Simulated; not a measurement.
Run report: C₃H₇GaS, molecular dynamics (part 1 of 2)

System: C₃H₇GaS.
Method: RKS revPBE/def2-SVP.

The geometry comes from this level: PBE0-D4/def2-TZVP. Figures and captions count atoms from 1; the log counts them from 0 in places.

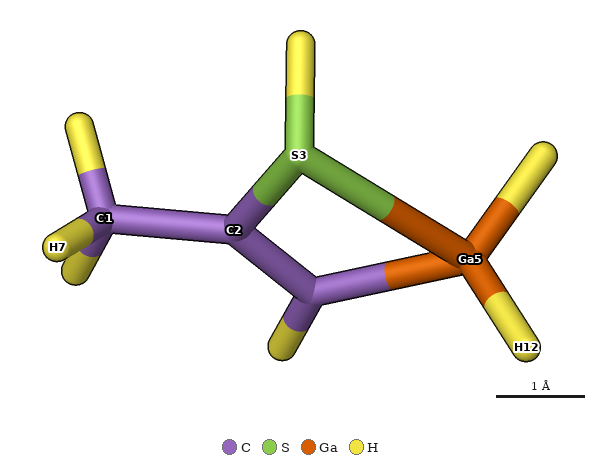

The structure as given in the input (stick view, seen at a tilt; atoms are numbered from 1 in the order of the input). Sticks mark near contacts. Bond lengths as drawn: C–C 1.33 to 1.49 Å, C–Ga 1.99 Å, C–H 1.09 Å, C–S 1.81 Å, Ga–H 1.57 Å, Ga–S 2.63 Å and H–S 1.35 Å.

**Input file**
```yaml
crystal:
  periodic: [false, false, false]
  atoms:
    - {symbol: C, position_ang: [-0.926346, 0.586990, 1.593608]}
    - {symbol: C, position_ang: [-0.203605, 0.053025, 0.405684]}
    - {symbol: S, position_ang: [1.583288, 0.309966, 0.335505]}
    - {symbol: C, position_ang: [-0.647945, -0.661330, -0.626903]}
    - {symbol: Ga, position_ang: [0.881742, -0.942679, -1.862446]}
    - {symbol: H, position_ang: [-0.844486, 1.677119, 1.649309]}
    - {symbol: H, position_ang: [-0.512734, 0.186354, 2.523198]}
    - {symbol: H, position_ang: [-1.984143, 0.324213, 1.537222]}
    - {symbol: H, position_ang: [1.596476, 1.603026, -0.044678]}
    - {symbol: H, position_ang: [-1.700290, -0.939427, -0.657595]}
    - {symbol: H, position_ang: [1.091781, 0.104781, -3.015139]}
    - {symbol: H, position_ang: [1.666253, -2.302047, -1.837755]}
basis:
  gaussian: {orbitals: def2-SVP}
hamiltonian: {xc: {name: revPBE}}
md: {timestep: 0.5 fs, n_steps: 20, ensemble: nvt_nose_hoover, temperature: 500, initial_velocities: maxwell_boltzmann, seed: 238}
```

Hardware: 4 threads of Arm Neoverse V2, 23 GiB of memory available, shared host.

Launch command:
```bash
dft run in.yaml --threads 4 --pin off --events-out ev --progress --plain --max-ram 10444MiB
```

**Log**
```
Functional definition: revPBE
  name "revPBE"
  cite "Zhang & Yang, Phys. Rev. Lett. 80, 890 (1998) doi:10.1103/PhysRevLett.80.890"
  cite "Perdew, Burke & Ernzerhof, Phys. Rev. Lett. 77, 3865 (1996) doi:10.1103/PhysRevLett.77.3865"
  parameter kappa = 1.245
  parameter beta = 0.06672455060314922
  exchange = pbe_x(kappa = kappa, mu = beta*pi^2/3)
  correlation = pbe_c(beta = beta)
1440 factors; their error is unknown
mean field evaluation 1: about -66406.8091 eV, gradient 6.9e1 eV
mean field evaluation 2: about -66361.6145 eV, gradient 1.4e2 eV
mean field evaluation 4: about -66418.1315 eV, gradient 1.3e1 eV
mean field evaluation 8: about -66418.5263 eV, gradient 1.2e-1 eV
mean field evaluation 16: about -66418.4547 eV, gradient 2.2e-3 eV
mean field -66418.45473331 eV, -2440.8331914037 hartree, gradient 2.9e-5 eV, S^2 0.000000; 0 other end points of the search recorded, 0 dependent functions left out
the calculation of the forces begins
reference -66418.45478669 eV, -2440.8331933652 hartree; 36, 36 occupied and 91, 91 virtual orbitals, 1440 factors
md step     0: t =     0.00 fs  T =   500.0 K  F+E_penalty+E_count = -66418.45473331 eV  E_kin = 0.646300 eV  conserved = -66417.80843332 eV  (30 SCF iters)
these checks for a lower state are left out or cut short: starts, cluster_reference, orbital_swaps, neighbouring_geometries, increment
1440 factors; their error is unknown
mean field -66418.43196973 eV, -2440.8323548573 hartree, gradient 1.1e-5 eV, S^2 0.000000; 0 other end points of the search recorded, 0 dependent functions left out
[... from here on the field's lines of each further geometry are left out, up to the last ...]
md step     1: t =     0.50 fs  T =   482.7 K  F+E_penalty+E_count = -66418.43196973 eV  E_kin = 0.623910 eV  conserved = -66417.80806008 eV  (31 SCF iters)
md step     2: t =     1.00 fs  T =   444.5 K  F+E_penalty+E_count = -66418.38161035 eV  E_kin = 0.574624 eV  conserved = -66417.80698758 eV  (31 SCF iters)
md step     3: t =     1.50 fs  T =   398.3 K  F+E_penalty+E_count = -66418.32049831 eV  E_kin = 0.514854 eV  conserved = -66417.80564962 eV  (31 SCF iters)
md step     4: t =     2.00 fs  T =   359.4 K  F+E_penalty+E_count = -66418.26926227 eV  E_kin = 0.464589 eV  conserved = -66417.80468740 eV  (31 SCF iters)
md step     5: t =     2.50 fs  T =   339.0 K  F+E_penalty+E_count = -66418.24268203 eV  E_kin = 0.438172 eV  conserved = -66417.80453904 eV  (32 SCF iters)
md step     6: t =     3.00 fs  T =   338.9 K  F+E_penalty+E_count = -66418.24316865 eV  E_kin = 0.438098 eV  conserved = -66417.80512063 eV  (32 SCF iters)
md step     7: t =     3.50 fs  T =   352.8 K  F+E_penalty+E_count = -66418.26185208 eV  E_kin = 0.455975 eV  conserved = -66417.80595463 eV  (32 SCF iters)
md step     8: t =     4.00 fs  T =   370.6 K  F+E_penalty+E_count = -66418.28550266 eV  E_kin = 0.479024 eV  conserved = -66417.80659297 eV  (32 SCF iters)
md step     9: t =     4.50 fs  T =   384.2 K  F+E_penalty+E_count = -66418.30334921 eV  E_kin = 0.496631 eV  conserved = -66417.80687758 eV  (32 SCF iters)
md step    10: t =     5.00 fs  T =   389.3 K  F+E_penalty+E_count = -66418.30985603 eV  E_kin = 0.503173 eV  conserved = -66417.80689320 eV  (32 SCF iters)
md step    11: t =     5.50 fs  T =   384.8 K  F+E_penalty+E_count = -66418.30385658 eV  E_kin = 0.497338 eV  conserved = -66417.80678640 eV  (32 SCF iters)
md step    12: t =     6.00 fs  T =   371.5 K  F+E_penalty+E_count = -66418.28655219 eV  E_kin = 0.480246 eV  conserved = -66417.80663510 eV  (32 SCF iters)
md step    13: t =     6.50 fs  T =   351.5 K  F+E_penalty+E_count = -66418.26034155 eV  E_kin = 0.454315 eV  conserved = -66417.80642010 eV  (32 SCF iters)
md step    14: t =     7.00 fs  T =   327.5 K  F+E_penalty+E_count = -66418.22898343 eV  E_kin = 0.423369 eV  conserved = -66417.80607587 eV  (32 SCF iters)
md step    15: t =     7.50 fs  T =   304.3 K  F+E_penalty+E_count = -66418.19836101 eV  E_kin = 0.393304 eV  conserved = -66417.80558799 eV  (32 SCF iters)
md step    16: t =     8.00 fs  T =   287.8 K  F+E_penalty+E_count = -66418.17643767 eV  E_kin = 0.371963 eV  conserved = -66417.80507845 eV  (32 SCF iters)
md step    17: t =     8.50 fs  T =   284.0 K  F+E_penalty+E_count = -66418.17121219 eV  E_kin = 0.367093 eV  conserved = -66417.80480191 eV  (32 SCF iters)
md step    18: t =     9.00 fs  T =   296.0 K  F+E_penalty+E_count = -66418.18685246 eV  E_kin = 0.382616 eV  conserved = -66417.80500633 eV  (31 SCF iters)
md step    19: t =     9.50 fs  T =   321.2 K  F+E_penalty+E_count = -66418.22009040 eV  E_kin = 0.415222 eV  conserved = -66417.80573933 eV  (32 SCF iters)
the calculation of the forces begins
reference -66418.25968060 eV, -2440.8260233485 hartree; 36, 36 occupied and 91, 91 virtual orbitals, 1440 factors
1440 factors; their error is unknown
mean field evaluation 192: about -66418.3309 eV, gradient 1.6e-1 eV
mean field -66418.25962697 eV, -2440.8260213780 hartree, gradient 1.3e-5 eV, S^2 0.000000; 1 other end points of the search recorded, 0 dependent functions left out
the calculation of the forces begins
reference -66418.25968060 eV, -2440.8260233485 hartree; 36, 36 occupied and 91, 91 virtual orbitals, 1440 factors
md step    20: t =    10.00 fs  T =   351.1 K  F+E_penalty+E_count = -66418.25962697 eV  E_kin = 0.453839 eV  conserved = -66417.80677740 eV  (31 SCF iters)
```

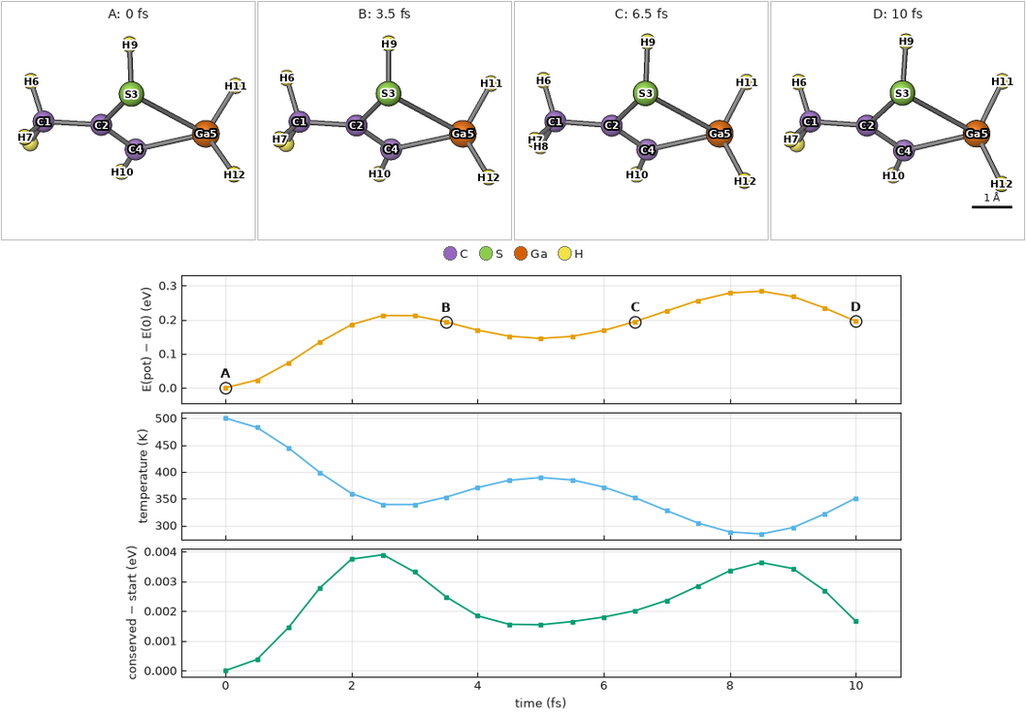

Frames of the molecular dynamics (ball-and-stick, seen at a tilt) above the curves, on which the letters mark them. The trajectory kept here has 21 frames over 10 fs. The temperature starts at 500 K, ranges from 284 to 500 K and averages 334 K over the second half. The potential energy ends 0.195 eV above its first value. The conserved quantity stays within 0.0039 eV. After an unweighted best fit of the last frame on the first, the root-mean-square displacement is 0.13 Å, and H12 has moved furthest (0.23 Å).

```
Total energy: -66418.25968060 eV, -2440.8260233485 hartree
Atom 0 at    -1.003960     0.612018     1.634187 Å, force    -1.336934    -1.522454     0.454009 eV/Å
Atom 1 at    -0.280788     0.066667     0.481890 Å, force     1.131441    -0.775492    -2.050624 eV/Å
Atom 2 at     1.634485     0.317909     0.325846 Å, force    -0.602028     0.318057     0.320141 eV/Å
Atom 3 at    -0.666387    -0.681740    -0.591710 Å, force     0.916386     0.510063     0.157369 eV/Å
Atom 4 at     0.893146    -0.946942    -1.884979 Å, force    -0.353628    -0.377856     0.483882 eV/Å
Atom 5 at    -0.887021     1.668110     1.692425 Å, force     0.011278     1.672879     0.211146 eV/Å
Atom 6 at    -0.652484     0.171789     2.578403 Å, force     0.216933    -0.038043     0.406221 eV/Å
Atom 7 at    -2.109304     0.336529     1.559507 Å, force     0.882338     0.373841    -0.059660 eV/Å
Atom 8 at     1.734027     1.610322    -0.173545 Å, force    -0.218915    -0.365870     0.207276 eV/Å
Atom 9 at    -1.686138    -1.044462    -0.675979 Å, force    -0.789751    -0.099533     0.104934 eV/Å
Atom 10 at     1.147860     0.223524    -2.936001 Å, force     0.046177    -0.250671    -0.026094 eV/Å
Atom 11 at     1.413008    -2.487147    -1.835342 Å, force     0.096702     0.555079    -0.208602 eV/Å
Dipole moment:    -0.228657     0.375106     0.332504 e Å
```

**Trajectory as extended XYZ (Å, eV, eV/Å), 21 frames, from step=0 to step=20**
```
12
Properties=species:S:1:pos:R:3:forces:R:3 step=0 time_fs=0.0 energy=-66418.45473 temperature=500.0
C    -0.9263    0.5870    1.5936    0.0380  -0.0284  -0.0510
C    -0.2036    0.0530    0.4057    0.0152   0.4181   0.6440
S     1.5833    0.3100    0.3355    0.7998  -0.2885   0.3172
C    -0.6479   -0.6613   -0.6269   -0.1850  -0.5597  -0.8788
Ga    0.8817   -0.9427   -1.8624    0.0565  -0.1325  -0.2531
H    -0.8445    1.6771    1.6493    0.0194   0.5794   0.0699
H    -0.5127    0.1864    2.5232    0.1928  -0.1869   0.5200
H    -1.9841    0.3242    1.5372   -0.5515  -0.1139   0.0029
H     1.5965    1.6030   -0.0447    0.0308   0.5329  -0.1504
H    -1.7003   -0.9394   -0.6576   -0.5612  -0.1751  -0.0464
H     1.0918    0.1048   -3.0151    0.0324   0.1491  -0.1695
H     1.6663   -2.3020   -1.8378    0.1128  -0.1944  -0.0047
12
Properties=species:S:1:pos:R:3:forces:R:3 step=1 time_fs=0.5 energy=-66418.43197 temperature=482.7
C    -0.9315    0.5863    1.5940    0.8593   0.7268   0.0630
C    -0.2097    0.0520    0.4078    0.2882   0.6276   0.8738
S     1.5857    0.3105    0.3348    0.6976  -0.4211   0.3748
C    -0.6468   -0.6596   -0.6212   -0.4771  -0.8342  -1.2461
Ga    0.8824   -0.9430   -1.8636   -0.0225  -0.0211  -0.2105
H    -0.8411    1.6949    1.6489   -0.0519  -0.0441   0.0617
H    -0.5245    0.1817    2.5246    0.2474  -0.1526   0.5238
H    -1.9669    0.3247    1.5424   -1.3698  -0.2641  -0.0755
H     1.6054    1.5976   -0.0500    0.0104   0.6389  -0.1826
H    -1.7021   -0.9478   -0.6614   -0.3789  -0.1059  -0.0164
H     1.0943    0.1132   -3.0110    0.0292   0.1175  -0.1487
H     1.6479   -2.3054   -1.8356    0.1682  -0.2675  -0.0171
12
Properties=species:S:1:pos:R:3:forces:R:3 step=2 time_fs=1.0 energy=-66418.38161 temperature=444.5
C    -0.9365    0.5857    1.5945    1.6568   1.3868   0.2078
C    -0.2157    0.0511    0.4100    0.5445   0.8247   1.0877
S     1.5881    0.3109    0.3340    0.6000  -0.5111   0.4205
C    -0.6458   -0.6581   -0.6157   -0.7825  -1.1067  -1.6008
Ga    0.8830   -0.9433   -1.8647   -0.0925   0.0861  -0.1737
H    -0.8378    1.7126    1.6487   -0.1249  -0.5962   0.0574
H    -0.5356    0.1768    2.5273    0.2828  -0.1012   0.4867
H    -1.9530    0.3245    1.5474   -2.1431  -0.4074  -0.1470
H     1.6144    1.5937   -0.0558   -0.0085   0.7037  -0.2032
H    -1.7048   -0.9564   -0.6652   -0.1743  -0.0280   0.0174
H     1.0969    0.1218   -3.0072    0.0252   0.0808  -0.1233
H     1.6299   -2.3095   -1.8334    0.2165  -0.3316  -0.0295
12
Properties=species:S:1:pos:R:3:forces:R:3 step=3 time_fs=1.5 energy=-66418.32050 temperature=398.3
C    -0.9412    0.5854    1.5949    2.2893   1.8950   0.3734
C    -0.2216    0.0503    0.4125    0.7798   1.0004   1.2723
S     1.5906    0.3114    0.3333    0.5081  -0.5521   0.4517
C    -0.6450   -0.6568   -0.6106   -1.0746  -1.3631  -1.9299
Ga    0.8837   -0.9435   -1.8658   -0.1528   0.1848  -0.1415
H    -0.8349    1.7289    1.6486   -0.1940  -1.0483   0.0572
H    -0.5461    0.1715    2.5311    0.2994  -0.0358   0.4133
H    -1.9442    0.3234    1.5521   -2.7365  -0.5115  -0.2041
H     1.6233    1.5915   -0.0620   -0.0265   0.7212  -0.2098
H    -1.7079   -0.9650   -0.6690    0.0308   0.0524   0.0538
H     1.0996    0.1307   -3.0037    0.0206   0.0402  -0.0947
H     1.6125   -2.3143   -1.8313    0.2564  -0.3831  -0.0419
12
Properties=species:S:1:pos:R:3:forces:R:3 step=4 time_fs=2.0 energy=-66418.26926 temperature=359.4
C    -0.9454    0.5855    1.5955    2.6220   2.2144   0.5490
C    -0.2273    0.0498    0.4152    0.9902   1.1455   1.4144
S     1.5931    0.3118    0.3327    0.4224  -0.5424   0.4668
C    -0.6443   -0.6558   -0.6059   -1.3301  -1.5897  -2.2195
Ga    0.8843   -0.9438   -1.8670   -0.2026   0.2706  -0.1125
H    -0.8324    1.7426    1.6486   -0.2550  -1.3908   0.0608
H    -0.5559    0.1662    2.5359    0.2989   0.0390   0.3115
H    -1.9420    0.3210    1.5563   -3.0221  -0.5435  -0.2417
H     1.6322    1.5910   -0.0688   -0.0440   0.6899  -0.2010
H    -1.7110   -0.9736   -0.6727    0.2177   0.1292   0.0909
H     1.1023    0.1396   -3.0005    0.0158  -0.0032  -0.0643
H     1.5957   -2.3200   -1.8294    0.2867  -0.4189  -0.0543
12
Properties=species:S:1:pos:R:3:forces:R:3 step=5 time_fs=2.5 energy=-66418.24268 temperature=339.0
C    -0.9491    0.5861    1.5961    2.5805   2.3326   0.7257
C    -0.2329    0.0494    0.4183    1.1724   1.2518   1.5021
S     1.5957    0.3121    0.3321    0.3431  -0.4849   0.4659
C    -0.6439   -0.6551   -0.6016   -1.5312  -1.7739  -2.4567
Ga    0.8849   -0.9441   -1.8681   -0.2419   0.3398  -0.0855
H    -0.8305    1.7531    1.6488   -0.3050  -1.6245   0.0675
H    -0.5649    0.1610    2.5415    0.2844   0.1182   0.1910
H    -1.9469    0.3173    1.5599   -2.9314  -0.4844  -0.2590
H     1.6410    1.5921   -0.0760   -0.0614   0.6127  -0.1772
H    -1.7135   -0.9818   -0.6762    0.3722   0.1974   0.1264
H     1.1050    0.1485   -2.9973    0.0111  -0.0480  -0.0334
H     1.5795   -2.3268   -1.8275    0.3071  -0.4368  -0.0668
```

Timing: the run behind this (12 atoms in its input) took 32 s (wall time) on 4 threads of Arm Neoverse V2. The machine was shared with other jobs. The program was a development build.
